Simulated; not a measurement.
# C4H10AlCl: a spread of methods and bases, part 2 of 2

Gaussian basis; the settings change from run to run. The steps go on from the part before.

## (6) HF/STO-3G

Set apart from the defaults: unrestricted orbitals, coordinates scaled by 1.25, finite nuclei, high accuracy, the search for lower states set to full.

in.yaml reads:

```yaml
crystal:
  periodic: [false, false, false]
  atoms:
    - {symbol: C, position_ang: [-0.080998, -3.160305, -0.008268]}
    - {symbol: C, position_ang: [-0.663377, -2.031954, 1.419581]}
    - {symbol: Al, position_ang: [-0.431189, 0.366666, 1.032524]}
    - {symbol: Cl, position_ang: [-1.219141, 1.977900, 2.975415]}
    - {symbol: C, position_ang: [0.465189, 1.383177, -0.997695]}
    - {symbol: C, position_ang: [0.538174, 3.289683, -1.054589]}
    - {symbol: H, position_ang: [-0.772733, -2.917656, -1.161967]}
    - {symbol: H, position_ang: [-0.244158, -4.485801, 0.285918]}
    - {symbol: H, position_ang: [1.242151, -2.973452, -0.295953]}
    - {symbol: H, position_ang: [0.011112, -2.332751, 2.575698]}
    - {symbol: H, position_ang: [-1.979049, -2.277913, 1.720583]}
    - {symbol: H, position_ang: [1.715150, 0.849382, -1.195895]}
    - {symbol: H, position_ang: [-0.274504, 0.899947, -2.049341]}
    - {symbol: H, position_ang: [-0.701102, 3.844732, -0.909176]}
    - {symbol: H, position_ang: [1.056090, 3.746559, -2.234942]}
    - {symbol: H, position_ang: [1.309759, 3.793415, -0.046645]}
basis:
  gaussian: {orbitals: STO-3G, nuclear_model: gaussian}
magnetization: {spin_polarized: true, initial_magnetization: 0}
hamiltonian: {xc: {name: HF}}
accuracy: high
scf: {lower_state_search: full}
output: {forces: true}
```

Started as:

```
$ dft run in.yaml --threads 4 --pin off --events-out ev --progress --plain --max-ram 11315MiB
```

The program printed (excerpt; [...] marks lines left out):

```text
Functional definition: HF
  name "HF"
  cite "Fock, Z. Phys. 61, 126 (1930) doi:10.1007/BF01340294"
  parent pbe
[...]
933 factors; integrals over basis functions are off by at most 2.8e-8 eV
[...]
mean field -23086.66508390 eV, -848.4192931296 hartree, gradient 3.1e-8 eV, S^2 0.635336; 10 other end points of the search recorded, 0 dependent functions left out
[...]
reference -23086.66508390 eV, -848.4192931296 hartree; 32, 32 occupied and 16, 16 virtual orbitals, 933 factors
Total energy: -23086.66508390 eV, -848.4192931296 hartree
Atom 0 at    -0.080998    -3.160305    -0.008268 Å, force     0.447175    -0.601287    -1.078175 eV/Å
Atom 1 at    -0.663377    -2.031954     1.419581 Å, force    -0.984342    -3.620083     2.057624 eV/Å
Atom 2 at    -0.431189     0.366666     1.032524 Å, force    -0.250625     0.648912     0.619237 eV/Å
[...]
Atom 6 at    -0.772733    -2.917656    -1.161967 Å, force     3.334762    -1.058747     5.899934 eV/Å
Atom 7 at    -0.244158    -4.485801     0.285918 Å, force     0.714209     6.729172    -1.227910 eV/Å
Atom 8 at     1.242151    -2.973452    -0.295953 Å, force    -6.618701    -0.783274     1.621719 eV/Å
Atom 9 at     0.011112    -2.332751     2.575698 Å, force    -3.045350     1.466760    -5.820609 eV/Å
Atom 10 at    -1.979049    -2.277913     1.720583 Å, force     6.380883     1.207108    -1.770373 eV/Å
Atom 11 at     1.715150     0.849382    -1.195895 Å, force    -5.999054     2.778438     1.177461 eV/Å
Atom 12 at    -0.274504     0.899947    -2.049341 Å, force     3.395282     2.539716     5.207504 eV/Å
Atom 13 at    -0.701102     3.844732    -0.909176 Å, force     6.128085    -3.018708    -0.754040 eV/Å
Atom 14 at     1.056090     3.746559    -2.234942 Å, force    -2.565954    -2.565901     5.830122 eV/Å
Atom 15 at     1.309759     3.793415    -0.046645 Å, force    -3.801934    -2.765179    -5.013524 eV/Å
Dipole moment:     0.399769    -0.804498    -0.984547 e Å
```

It took 2.9 s on 4 threads of Arm Neoverse V1, shared host.

Largest force 6.877 eV/Å, dipole 6.40 D, ⟨S²⟩ 0.635. The spin excess of 0.64 shows a contaminated determinant.

## (7) wB97M-V/def2-SVP

Set apart from the defaults: coordinates scaled by 1.25.

Edit in.yaml of step 6 so:

```diff
@@ -20,7 +20,4 @@
 basis:
-  gaussian: {orbitals: STO-3G, nuclear_model: gaussian}
-magnetization: {spin_polarized: true, initial_magnetization: 0}
-hamiltonian: {xc: {name: HF}}
-accuracy: high
-scf: {lower_state_search: full}
+  gaussian: {orbitals: def2-SVP}
+hamiltonian: {xc: {name: wB97M-V}}
 output: {forces: true}
```

Same command.

The program printed (excerpt; [...] marks lines left out):

```text
Functional definition: wB97M-V
  name "wB97M-V"
  cite "Mardirossian & Head-Gordon, J. Chem. Phys. 144, 214110 (2016) doi:10.1063/1.4952647"
  cite "Becke, J. Chem. Phys. 107, 8554 (1997) doi:10.1063/1.475007"
  cite "Vydrov & Van Voorhis, J. Chem. Phys. 133, 244103 (2010) doi:10.1063/1.3521275"
  # Of w^i u^j: cxij and so on, Table III.
[...]
  gx(w, u) = 1 - cx + cx01*u + cx10*w
  gss(w, u) = css00 + css04*u^4 + css10*w + css20*w^2 + css43*w^4*u^3
  gos(w, u) = cos00 + cos10*w + (cos20 + cos21*u)*w^2 + (cos60 + cos61*u)*w^6
[...]
      + integral(e_c_pw_mod_opposite_spin*gos(b97_w_opposite, b97_u_opposite)) + vv10(b, c)
1442 factors; integrals over basis functions are off by at most 1.0e-3 eV
416 factors; integrals over basis functions are off by at most 1.2e-5 eV
[...]
Atom 6 at    -0.772733    -2.917656    -1.161967 Å, force     2.206632    -0.683505     3.939626 eV/Å
Atom 7 at    -0.244158    -4.485801     0.285918 Å, force     0.469080     4.480882    -0.802507 eV/Å
Atom 8 at     1.242151    -2.973452    -0.295953 Å, force    -4.404646    -0.500553     1.097956 eV/Å
Atom 9 at     0.011112    -2.332751     2.575698 Å, force    -2.087098     0.909143    -3.862371 eV/Å
Atom 10 at    -1.979049    -2.277913     1.720583 Å, force     4.276541     0.733875    -1.128000 eV/Å
Atom 11 at     1.715150     0.849382    -1.195895 Å, force    -3.988101     1.861511     0.692349 eV/Å
Atom 12 at    -0.274504     0.899947    -2.049341 Å, force     2.323231     1.700989     3.400047 eV/Å
Atom 13 at    -0.701102     3.844732    -0.909176 Å, force     4.080557    -2.040817    -0.484031 eV/Å
Atom 14 at     1.056090     3.746559    -2.234942 Å, force    -1.705539    -1.721004     3.874205 eV/Å
Atom 15 at     1.309759     3.793415    -0.046645 Å, force    -2.546092    -1.871674    -3.326474 eV/Å
Dipole moment:     0.229213    -0.464798    -0.564453 e Å
```

Run time: 11 s. Hardware: 4 threads of Arm Neoverse V1, shared host; peak memory 0.53 GiB.

Largest force 4.588 eV/Å, dipole 3.68 D.

## (8) PBE-QIDH/x2c-TZVPPall

This run has unrestricted orbitals, the search for lower states set to light.

in.yaml reads:

```yaml
crystal:
  periodic: [false, false, false]
  atoms:
    - {symbol: C, position_ang: [-0.064799, -2.528244, -0.006615]}
    - {symbol: C, position_ang: [-0.530701, -1.625563, 1.135665]}
    - {symbol: Al, position_ang: [-0.344951, 0.293333, 0.826019]}
    - {symbol: Cl, position_ang: [-0.975313, 1.582320, 2.380332]}
    - {symbol: C, position_ang: [0.372151, 1.106541, -0.798156]}
    - {symbol: C, position_ang: [0.430539, 2.631747, -0.843672]}
    - {symbol: H, position_ang: [-0.618187, -2.334125, -0.929574]}
    - {symbol: H, position_ang: [-0.195326, -3.588641, 0.228735]}
    - {symbol: H, position_ang: [0.993721, -2.378762, -0.236762]}
    - {symbol: H, position_ang: [0.008889, -1.866201, 2.060558]}
    - {symbol: H, position_ang: [-1.583239, -1.822330, 1.376467]}
    - {symbol: H, position_ang: [1.372120, 0.679506, -0.956716]}
    - {symbol: H, position_ang: [-0.219603, 0.719957, -1.639472]}
    - {symbol: H, position_ang: [-0.560881, 3.075786, -0.727341]}
    - {symbol: H, position_ang: [0.844872, 2.997247, -1.787953]}
    - {symbol: H, position_ang: [1.047807, 3.034732, -0.037316]}
basis:
  gaussian: {orbitals: x2c-TZVPPall}
magnetization: {spin_polarized: true, initial_magnetization: 0}
hamiltonian: {xc: {name: PBE-QIDH}}
scf: {lower_state_search: light}
```

Same command.

The program printed (excerpt; [...] marks lines left out):

```text
Functional definition: PBE-QIDH
  name "PBE-QIDH"
  cite "Brémond, Sancho-García, Pérez-Jiménez & Adamo, J. Chem. Phys. 141, 031101 (2014) doi:10.1063/1.4890314"
  cite "Perdew, Burke & Ernzerhof, Phys. Rev. Lett. 77, 3865 (1996) doi:10.1103/PhysRevLett.77.3865"
[...]
2002 factors; integrals over basis functions are off by at most 1.1e-3 eV
[...]
mean field -23459.71522004 eV, -862.1286327703 hartree, gradient 3.9e-6 eV, S^2 0.000000; 0 other end points of the search recorded, 0 dependent functions left out
14 core orbitals not correlated: weight in the atoms' cores, before any rotation towards them, 1.000 or more for the frozen orbitals, at most 0.000 for the correlated occupied ones
reference -23459.71523622 eV, -862.1286333651 hartree; 18, 18 occupied and 316, 316 virtual orbitals, 2002 factors
second order -29.77868912 eV of doubles, -0.00000000 eV of singles
Total energy: -23469.64146593 eV, -862.4934155786 hartree
Relativity: scalar
```

It took 21 s on 4 threads of Arm Neoverse V1, shared host; peak memory 1.4 GiB.

⟨S²⟩ 0.000.

## (9) RPA/aug-cc-pVDZ

Edit in.yaml of step 8 so:

```diff
@@ -20,5 +20,4 @@
 basis:
-  gaussian: {orbitals: x2c-TZVPPall}
-magnetization: {spin_polarized: true, initial_magnetization: 0}
-hamiltonian: {xc: {name: PBE-QIDH}}
-scf: {lower_state_search: light}
+  gaussian: {orbitals: aug-cc-pVDZ}
+hamiltonian: {xc: {name: PBE0}}
+correlation: {method: rpa}
```

Launched as before.

The program printed (excerpt; [...] marks lines left out):

```text
Functional definition: PBE0
  name "PBE0"
  cite "Adamo & Barone, J. Chem. Phys. 110, 6158 (1999) doi:10.1063/1.478522"
  cite "Perdew, Burke & Ernzerhof, Phys. Rev. Lett. 77, 3865 (1996) doi:10.1103/PhysRevLett.77.3865"
  parent pbe
[...]
2329 factors; integrals over basis functions are off by at most 8.7e-4 eV
[...]
mean field -23421.12298840 eV, -860.7103944162 hartree, gradient 3.9e-6 eV, S^2 0.000000; 0 other end points of the search recorded, 0 dependent functions left out
14 core orbitals not correlated: weight in the atoms' cores, before any rotation towards them, 1.000 or more for the frozen orbitals, at most 0.000 for the correlated occupied ones
reference -23368.89957544 eV, -858.7912193882 hartree; 18, 18 occupied and 204, 204 virtual orbitals, 2329 factors
Total energy: -23402.62794196 eV, -860.0307139960 hartree
```

Run time: 14 s. Hardware: 4 threads of Arm Neoverse V1, shared host; peak memory 0.94 GiB.

## (10) RPA/6-31G

This run has relativity set to scalar.

Edit in.yaml of step 9 so:

```diff
@@ -20,4 +20,4 @@
 basis:
-  gaussian: {orbitals: aug-cc-pVDZ}
-hamiltonian: {xc: {name: PBE0}}
+  gaussian: {orbitals: 6-31G}
+hamiltonian: {xc: {name: HF}, pseudopotentials: {relativity: scalar}}
 correlation: {method: rpa}
```

Same command.

The program printed:

```text
Functional definition: HF
  name "HF"
  cite "Fock, Z. Phys. 61, 126 (1930) doi:10.1007/BF01340294"
  parent pbe
  exchange = exact_x
  correlation = 0
1106 factors; integrals over basis functions are off by at most 1.9e-4 eV
mean field evaluation 1: about -23408.9613 eV, gradient 3.0e1 eV
mean field evaluation 2: about -23408.9593 eV, gradient 3.0e1 eV
mean field evaluation 4: about -23411.6026 eV, gradient 2.6e0 eV
mean field evaluation 8: about -23411.6258 eV, gradient 1.5e-2 eV
mean field -23411.62578626 eV, -860.3613786751 hartree, gradient 2.4e-6 eV, S^2 0.000000; 0 other end points of the search recorded, 0 dependent functions left out
14 core orbitals not correlated: weight in the atoms' cores, before any rotation towards them, 1.000 or more for the frozen orbitals, at most 0.000 for the correlated occupied ones
reference -23411.62578626 eV, -860.3613786751 hartree; 18, 18 occupied and 50, 50 virtual orbitals, 1106 factors
Total energy: -23425.73305786 eV, -860.8798113443 hartree
Relativity: scalar
```

Run time: 0.9 s. Hardware: 4 threads of Arm Neoverse V1, shared host.

## (11) The runs in one table

```csv
level,charge,multiplicity,geometry,functions,energy (eV),time
wB97X-V/cc-pVTZ,0,1,relaxed,328,-23431.461,15 s
B2GP-PLYP/def2-mTZVP,0,1,shaken,150,-23457.309,31 s
revPBE0/STO-3G,0,3,relaxed,48,-23156.806,3.4 s
LC-wPBE/def2-TZVPP,0,1,shaken,348,-23423.494,54 s
HF/STO-3G,0,1,scaled,48,-23086.665,2.9 s
wB97M-V/def2-SVP,0,1,scaled,142,-23406.804,11 s
PBE-QIDH/x2c-TZVPPall,0,1,relaxed,348,-23469.641,21 s
RPA/aug-cc-pVDZ,0,1,relaxed,236,-23402.628,14 s
RPA/6-31G,0,1,relaxed,82,-23425.733,0.9 s
```

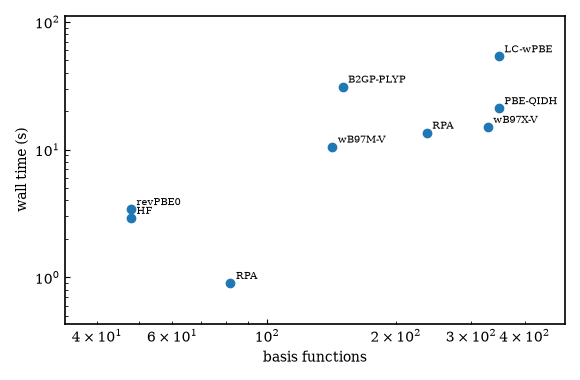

Wall time against the number of basis functions (shared host).

## (12) Summary of results

This closing draws on all 2 parts.

```
                                         quantity                     value
                                             runs                         9
                                         quickest          RPA/6-31G, 0.9 s
                                          slowest  LC-wPBE/def2-TZVPP, 54 s
spread of total energies, same state and geometry                   67.0 eV
```

**Reading.** Run time spans a factor of 59, from RPA/6-31G to LC-wPBE/def2-TZVPP. The jobs differ in tasks and options as well as level. The totals spread over 67 eV; they can't be compared across methods or bases. Some of these runs are scalar-relativistic and others not, which shifts the totals of all-electron atoms past neon by several eV an atom and more; core potentials, where a basis has them, take the core out of the total altogether.
